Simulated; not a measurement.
# C7Ge (charge +1): single-point calculation

C7Ge, charge +1, multiplicity 2, computed with UKS PBE-D4/def2-SVP.

The geometry comes from this level: PBE-D4/def2-SVP.

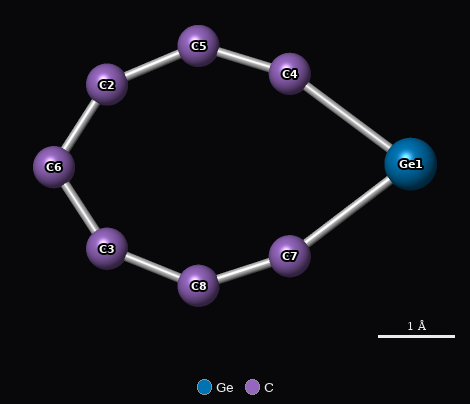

**Figure 1.** The structure (ball-and-stick view, seen on its broad side; atoms are numbered from 1 in the order of the input). Sticks mark near contacts. Bond lengths as drawn: C–C 1.28 to 1.32 Å and C–Ge 2.03 Å.

The input
```yaml
crystal:
  periodic: [false, false, false]
  atoms:
    - {symbol: Ge, position_ang: [-0.284035, -1.164419, 2.447207]}
    - {symbol: C, position_ang: [0.936689, -0.143493, -1.446809]}
    - {symbol: C, position_ang: [-0.664101, 1.279439, -0.955622]}
    - {symbol: C, position_ang: [0.780582, -1.258000, 0.727107]}
    - {symbol: C, position_ang: [1.181422, -0.991964, -0.460397]}
    - {symbol: C, position_ang: [0.203146, 0.864962, -1.843616]}
    - {symbol: C, position_ang: [-0.996918, 0.324213, 1.273680]}
    - {symbol: C, position_ang: [-1.156786, 1.089262, 0.258460]}
basis:
  gaussian: {orbitals: def2-SVP, initial_orbitals: start.molden}
total_charge: 1
magnetization: {spin_polarized: true, initial_magnetization: 1}
hamiltonian: {xc: pbe, dispersion: d4}
scf: {omitted_lower_state_checks: [starts]}
output: {orbitals: {seedname: orbitals}}
```

Hardware: 4 threads of Arm Neoverse V2, 23 GiB of memory available, shared host.

Command:
```bash
dft run in.yaml --threads 4 --pin off --events-out ev --progress --plain --max-ram 4787MiB
```

What the program printed
```
Functional definition: PBE
  name "PBE"
  cite "Perdew, Burke & Ernzerhof, Phys. Rev. Lett. 77, 3865 (1996) doi:10.1103/PhysRevLett.77.3865"
  parent pbe
  parameter kappa = 0.804
  parameter beta = 0.06672455060314922
  exchange = pbe_x(kappa = kappa, mu = beta*pi^2/3)
  correlation = pbe_c(beta = beta)
these checks for a lower state are left out or cut short: starts
1457 factors; their error is unknown
mean field evaluation 1: about -63729.4353 eV, gradient 6.7e0 eV
mean field evaluation 2: about -63729.6781 eV, gradient 2.9e-1 eV
mean field evaluation 4: about -63729.6012 eV, gradient 1.2e-1 eV
mean field evaluation 8: about -63729.6012 eV, gradient 2.4e-5 eV
mean field -63729.60123495 eV, -2342.0196479092 hartree, gradient 2.4e-5 eV, S^2 0.775374; 0 other end points of the search recorded, 0 dependent functions left out
reference -63729.60126604 eV, -2342.0196490519 hartree; 37, 36 occupied and 93, 94 virtual orbitals, 1457 factors
Total energy: -63729.92917097 eV, -2342.0316993358 hartree
Checks for a lower state left out: starts
```

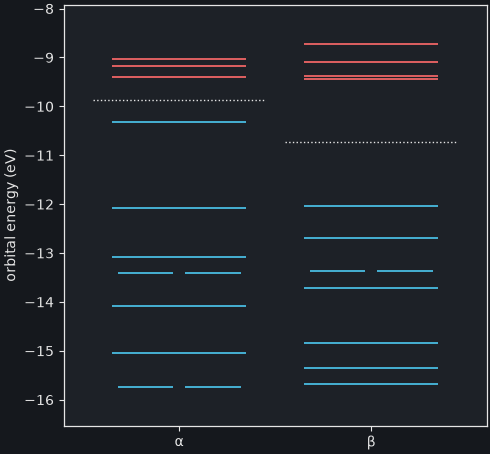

**Figure 2.** Orbital energies near the frontier for α and β spins; the dotted line parts filled from empty levels, and levels within 0.02 eV of each other stand side by side. α: highest filled −10.31 eV, lowest empty −9.41 eV, 0.90 eV apart; β: highest filled −12.03 eV, lowest empty −9.45 eV, 2.58 eV apart.

Results in brief

- outcome: converged
- total energy: −63729.9292 eV
- mean-field energy: −63729.6013 eV
- dispersion energy: −0.3279 eV
- ⟨S²⟩: 0.775
- SCF solution under orbital rotations: stable
- HOMO (either spin): −10.31 eV
- LUMO (either spin): −9.45 eV
- wall time: 2.7 s (CPU time 10 s)
- peak memory: 0.22 GiB
